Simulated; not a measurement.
# The substitutional impurity vanadium_Ca in CaC2 (C2/m) at charge −1, part 2 of 2

Aim: the structure, spin and electronic states of vanadium_Ca in CaC2 (C2/m) with charge −1. The model is a cell of 144 host atoms with 1 Ca taken out and 1 V put in.

Plane-wave PAW DFT, PBEsol; relaxation and single points of a defect supercell at fixed charge in a uniform background.

So far: The structure; Relaxation, PBEsol.

### Step 3. Single point on the relaxed structure

Level of this step: plane-wave PAW DFT, PBEsol; single point of a charged defect supercell on the structure relaxed with PBEsol.

This run also reports how far each state near the gap is spread, and the spin density at the nuclei.

The input, qm1_M2.point/input.yaml:

```yaml
crystal:
  checkpoint: "../qm1_M2.relax_smeared.run"
  host: checkpoint
total_charge: -1
basis:
  ecutwfc: 420
  xc_grid: 2
hamiltonian:
  xc: pbesol
kpoints:
  mp_grid: { grid: [1, 1, 1] }
magnetization:
  spin_polarized: true
  initial_magnetization: 2
  spin_locking: { lock_magnetization: hard }
scf:
  occupations: { method: fermi_dirac, width: 0.01 }
  max_iter: 80
output:
  forces: true
  eigenvalues: true
  charged_corrections:
    epsilon: [[4.32, 0.0, -0.05], [0.0, 3.7, 0.0], [-0.05, 0.0, 4.23]]
    static_epsilon: [[8.89, 0.0, 0.78], [0.0, 9.15, 0.0], [0.78, 0.0, 9.66]]
    defect_position: [0.550178, 0.467142, 0.623309]
  eigenstates: { localisation: true }
  populations: true
  efg: {}
  band_densities: [{ bands: [v1, v1] }, { bands: [c1, c1] }]
  write_density: true
  write_potential: true
  volumetric_format: npy
checkpoint:
  read: "../qm1_M2.relax_smeared.run"
  write: "../qm1_M2.point.run"
  compress: false
  write_wavefunctions: false
  write_every: 100000
```

On the command line:

```
dft run input.yaml --threads 4 --pin off --max-ram 15073MiB --backend cpu --events-out ev --progress --plain --runs-dir out
```

Numbers of over 12 decimals in the logs are rounded to 6 here.

What it wrote:

```text
[...]
crystal.checkpoint: the structure is that of <dir>, a `relax` run, at its step 10: its result, under pbesol at a charge of -1 e; 144 atoms read, 1 with a starting moment; crystal.structure_sha256 for this input is
[...]
Crystal: 144 atoms, lattice volume = 2253.043 Å³
Basis set: ecut = 420 eV, 44029 PW (Γ), exchange–correlation on 216×162×200 points (8 copies of the dense FFT grid, shifted against one another)
Bands: 579, of which v1, the nominal top of the filled ones, is band 434 counted from 1 (433 counted from 0)
Symmetry: 1 space group operations
[...]
k-points: 1
[...]
Stability of the state it starts from, as read at its close in the collinear treatment: not read negative (Ritz values of 1 − χ₀K, real part plus size of imaginary part, from 1.1 to 1.4, by its mixing steps under no symmetry); [...]
Starting moments: Σ|m| = 2 μB on 1 of 144 sites; this step starts from the density that it was given
[...]
SCF iter   1: F=—  HF=-110854.529804 eV  |F-HF|=—  |Δ(HF+E_count)|=         —  Δρ=8.99e-7 (↑8.99e-7 ↓8.60e-7)  dr2=6.98e-8  dr2_m=1.20e-9  M=2.000 μB ∫|m|=3.561 μB  β_m=0.30  ethr=2.55e-11  ⟨swp⟩=4.0  Hψ=2791  notcnv=0
[...]
SCF iter   2: F=-110854.529804 eV  HF=-110854.529804 eV  |F-HF|=9.11e-9  |Δ(HF+E_count)|=   3.46e-9  Δρ=6.32e-7 (↑6.32e-7 ↓5.76e-7)  dr2=2.79e-8  dr2_m=6.25e-10  M=2.000 μB ∫|m|=3.561 μB  ethr=8.04e-12  ⟨swp⟩=7.0  Hψ=4979  notcnv=0
SCF 1 converged in 2 iterations: F = -110854.529804 eV  dr2 = 2.79e-8
[...]
SCF converged after 2 iterations
[...]
Magnetization: 2.0000 μB (435.0000 up, 433.0000 down)
Absolute magnetization: 3.5728 μB (∫|ρ↑−ρ↓|, with the PAW one-centre terms)
[...]
Per-site moments (μB) at R_I (Å): [(-0.00209181, 1.046620), (-0.00160333, 1.043164), (0.000225349, 0.518426), [... 141 left out ...]
Free energy (F): -110854.529804 eV
[...]
Internal energy: -110854.529804 eV  (E = F + TS)
E sigma→0 (E₀):  -110854.529804 eV
Fermi energy:    6.561659 (↑ 6.431799, ↓ 6.706086) eV
[...]
--- Forces (eV/Å), atoms counted from 1 ---
  atom   1  Ca    -0.00014178    -0.00058932    -0.00065790
  atom   2  Ca    -0.00024110     0.00330682     0.00254325
  [... 42 atoms left out ...]
  atom  45  C     -0.00385254    -0.00369714    -0.00533230
  [... 2 atoms left out ...]
  atom  48  C     -0.00277421     0.00107558     0.00559792
  [... 4 atoms left out ...]
  atom  53  C      0.00617273     0.00157189    -0.00285554
  [... 3 atoms left out ...]
  atom  57  C     -0.00222418    -0.00297135    -0.00169711
  [... 26 atoms left out ...]
  atom  84  C     -0.00073765    -0.00247213     0.00365376
  [... 4 atoms left out ...]
  atom  89  C      0.00264223    -0.00200003    -0.00100541
  [... 1 atom left out ...]
  atom  91  V      0.00154773     0.00278974    -0.00060684
  [... 1 atom left out ...]
  atom  93  C      0.00171996     0.00191856    -0.00341741
  atom  94  C      0.00349820     0.00257346     0.00475870
  [... 1 atom left out ...]
  atom  96  C      0.00011167     0.00022605     0.00215410
  [... 48 atoms left out ...]
  max |Σ_I F_I| component: 1.94e-5 eV/Å
--- PAW observables at the nuclei: V_zz in 10²¹ V/m², potentials from the cell's mean, atoms counted from 1 ---
  [... 88 lines on atoms farther from the defect left out ...]
  atom  45  C  V_zz =    -6.417892   η = 0.0764   by run symmetry: allowed
            electrostatic potential = -414.125048 V   contact ρ = 863.766996 e/Å³   contact ρ_s (e/Å³): all electrons +0.005713, valence +0.010212
  [... 4 lines on atoms farther from the defect left out ...]
  atom  48  C  V_zz =    -6.544426   η = 0.0133   by run symmetry: allowed
[...]
atom  53  C  V_zz =    -6.723643   η = 0.1911   by run symmetry: allowed
[...]
atom  57  C  V_zz =    -5.794877   η = 0.0384   by run symmetry: allowed
[...]
atom  84  C  V_zz =    -6.610702   η = 0.0196   by run symmetry: allowed
[...]
atom  89  C  V_zz =    -6.696998   η = 0.1030   by run symmetry: allowed
[...]
atom  91  V  V_zz =    +2.544555   η = 0.7727   by run symmetry: allowed
[...]
atom  93  C  V_zz =    -5.849626   η = 0.0199   by run symmetry: allowed
[...]
atom  94  C  V_zz =    -6.421148   η = 0.0931   by run symmetry: allowed
[...]
atom  96  C  V_zz =    -5.804647   η = 0.0297   by run symmetry: allowed
[...]
F Makov-Payne    = n/a  (the rows are of the electrons' constant alone; dft place-levels tells what screens the charge)
[...]
--- Band table (eV) ---
[...]
--- Löwdin populations: 144 sites ---
  site symbol       q [e]    m [muB]
     0     Ca      8.3863    -0.0003
     1     Ca      8.3866    -0.0003
  [... 42 atoms left out ...]
    44      C      4.6676     0.0093
  [... 2 atoms left out ...]
    47      C      4.6618     0.0202
  [... 4 atoms left out ...]
    52      C      4.6739     0.0136
  [... 3 atoms left out ...]
    56      C      4.4745    -0.0669
  [... 26 atoms left out ...]
    83      C      4.6682     0.0109
  [... 4 atoms left out ...]
    88      C      4.6787     0.0134
  [... 1 atom left out ...]
    90      V     12.1020     2.1176
  [... 1 atom left out ...]
    92      C      4.4728    -0.0639
    93      C      4.6553    -0.0026
  [... 1 atom left out ...]
    95      C      4.4663    -0.0736
  [... 48 atoms left out ...]
  spilling = 0.013418 (of n_electrons = 868.000000)
--- Band densities, each state counted as filled ---
  window                                       electrons  max residual (eV)  cut levels
  bands: [v1, v1]                    1.000000 + 1.000000             3.3e-5           0
  bands: [c1, c1]                    1.000000 + 1.000000             3.1e-5           0
```

Run time: 94 s. Hardware: 4 threads of Arm Neoverse V1, shared host; peak memory 5.9 GiB.

From eigenstates.tsv, first k-point; energies on the run's zero. The participation number counts the atoms that a state is spread over, of 144; bands count from 0.

```csv
spin,band,energy (eV),occupation,participation,largest share on,share
down,427,4.385,1.00,66.1,C47,0.04
down,428,4.401,1.00,41.5,C29,0.07
down,429,4.433,1.00,44.1,C12,0.05
down,430,4.444,1.00,47.2,C77,0.06
down,431,4.483,1.00,18.1,C84,0.12
down,432,6.444,1.00,88.4,V91,0.06
down,433,6.968,0.00,17.3,V91,0.19
down,434,7.022,0.00,29.5,V91,0.15
down,435,7.201,0.00,103.0,C113,0.02
down,436,7.240,0.00,106.8,C72,0.02
down,437,7.279,0.00,79.5,V91,0.04
up,429,4.430,1.00,43.5,C12,0.06
up,430,4.442,1.00,42.0,C35,0.05
up,431,4.467,1.00,25.8,C84,0.10
up,432,5.974,1.00,4.1,V91,0.48
up,433,6.031,1.00,3.0,V91,0.57
up,434,6.185,1.00,2.4,V91,0.64
up,435,6.679,0.00,65.2,V91,0.09
up,436,7.215,0.00,108.4,C113,0.02
up,437,7.243,0.00,104.3,C41,0.02
up,438,7.273,0.00,86.8,C114,0.02
up,439,7.334,0.00,79.1,C78,0.03
```

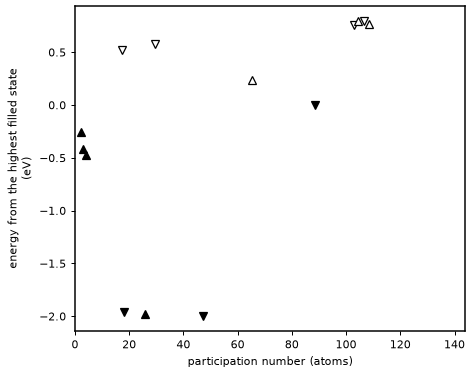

States next to the filling edge at the first k-point: energy against spread. Filled marks are occupied, open marks empty; triangles up and down are the spins.

Under PBEsol at the zone centre alone, the highest filled state is spin down, spread over 88 of 144 atoms, and the lowest empty one, 0.23 eV above it, is spin up, spread over 65 of 144 atoms.

Löwdin populations of the atoms near the centre, and their excess over far atoms of the same element, which can also hold differences between inequivalent host sites (the log counts sites from 0):

```csv
atom,distance from the centre (Å),electrons,excess
V91,0.19,12.102,-
C57,2.10,4.474,-0.220
C93,2.11,4.473,-0.222
C96,2.24,4.466,-0.228
C48,2.38,4.662,-0.033
C84,2.46,4.668,-0.026
C94,2.56,4.655,-0.039
C45,2.59,4.668,-0.027
```

The largest moments in the atoms' spheres: V91 1.48, C142 0.04, C101 0.04, C106 0.03, C96 -0.02, C93 -0.02 μB.

Contact couplings A = (2/3) μ0 ge μB gN μN ρs / (2S h), for each element's most abundant magnetic isotope:

```csv
atom,isotope,distance from the centre (Å),contact spin density (e/Å³),A (MHz)
V91,51V,0.19,-1.44,-125.9
C96,13C,2.24,-0.341,-28.4
C93,13C,2.11,-0.324,-27.0
C57,13C,2.10,-0.314,-26.2
C53,13C,2.76,0.0750,6.2
Ca104,43Ca,4.53,0.227,-5.1
C89,13C,2.70,0.0394,3.3
C94,13C,2.56,0.0217,1.8
Ca92,43Ca,4.01,0.0711,-1.6
C143,13C,6.24,0.0170,1.4
```

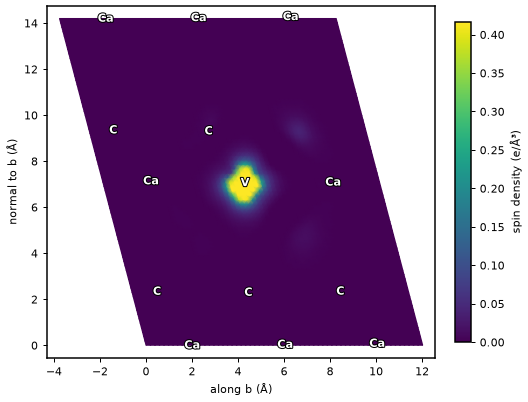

Spin density in the bc plane at fractional x = 0.550, through the centre, with atoms of Ca and C and V within 0.45 Å of it.

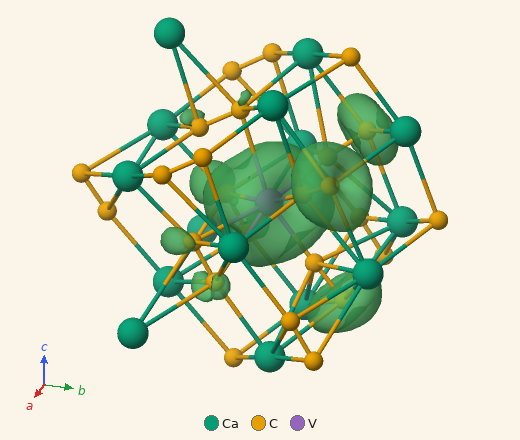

Surface of spin density = 0.0095 e/Å³, which holds about 70 % of the integral of its size. Atoms within 5.5 Å of the centre are drawn.

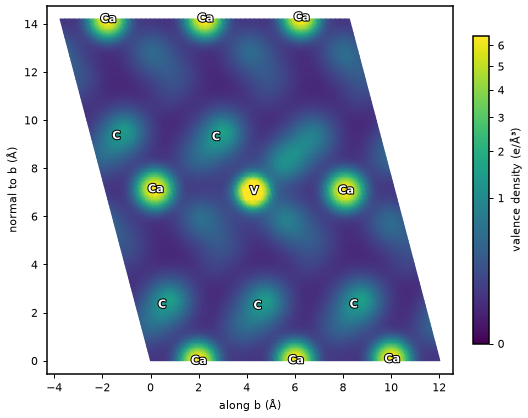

Valence density in the bc plane at fractional x = 0.550, through the centre, with atoms of Ca and C and V within 0.45 Å of it. It is the smooth field of the valence electrons, not physical close to the nuclei. The colour scale is stretched toward low values.

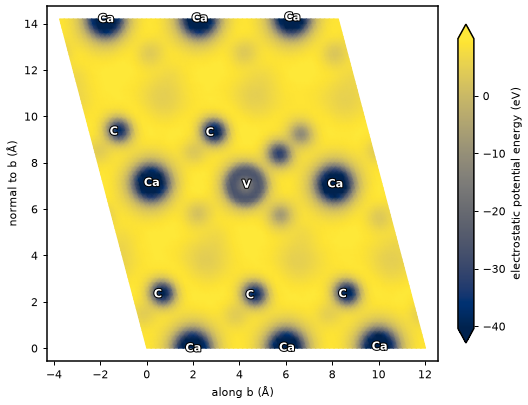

Electrostatic potential energy in the bc plane at fractional x = 0.550, through the centre, with atoms of Ca and C and V within 0.45 Å of it. With pseudopotentials it is smooth inside the atoms' cores, unlike the true potential.

From the caveats of place-levels on the PBEsol run of this state at the zone centre alone, each cut to its opening words:

- charge −1 (2 μB): it parts from the run at its places by a charge that spreads by about 3 Å along one vector (1.8 Å or more is wide), by its potential at epsilon [[4.32, 0, [...]
- charge −1 (2 μB): its only k-point is the zone centre, where a defect's energies can be off by tenths of an eV or more
- charge −1 (2 μB): flagged: stability check not made

### Step 4. Results

```
charge                                                                 : −1
total moment                                                           : 2.00 μB, locked in the input
energy gained in the first finished relaxation of this state as set up : 12.04 eV, from the randomly displaced start
largest displacement from the ideal sites                              : 0.57 Å
neighbours of V91                                                      : C 2.06, C 2.06, C 2.07, C 2.44, C 2.51, C 2.67, C 2.72 Å
move of V91 off its site                                               : 0.18 Å
highest filled state at the first k-point                              : spin down, spread over 88 of 144 atoms
lowest empty state at the first k-point                                : 0.23 eV above it, spin up, spread over 65 of 144 atoms
largest moment in an atom's sphere                                     : 1.48 μB on V91
```

In words: At charge −1 the cell relaxes by 12.04 eV from its start (a figure that depends in part on that start) in its first finished relaxation; after the last one (PBEsol) atoms stand up to 0.57 Å from the ideal sites; at the first k-point the highest filled state is spread over 88 of 144 atoms and the lowest empty one lies 0.23 eV above it. place-levels (PBEsol) holds charge −1 at 2 μB (lowest) and 0 μB (0.32 eV over the lowest). The energy fell by 12.038 eV from the randomly displaced start; against the sites as typed, C57 ends farthest off, by 0.57 Å, once the mean shift is taken out. Against a neutral run at the same places, place-levels reads the difference in charge as wide (2.99 Å where it is widest against the cell, wide from 1.76 Å); the carrier so read can be that of either run. Keep in mind: sampling at the zone centre alone can move energies of charged and open-shell states by tenths of an eV or more in cells of this size; PBEsol makes the gap too small and tends to spread out bound carriers.

[Logs are printed without paths, hosts, clocks, repeated set-up lines and the standing remarks that a program may print on its own settings, such as how far it seeks lower states.]

[Hosts, paths, dates, database ids (printed as entryN), source tags and the programs' standing remarks are cut or masked in the printed files.]

[A defect's name tells the site on which it was built; relaxed atoms can leave that site.]

[For some hosts the program warned that the k-mesh of the response run may be too coarse for force constants and the static dielectric constant; such warnings are not shown here.]
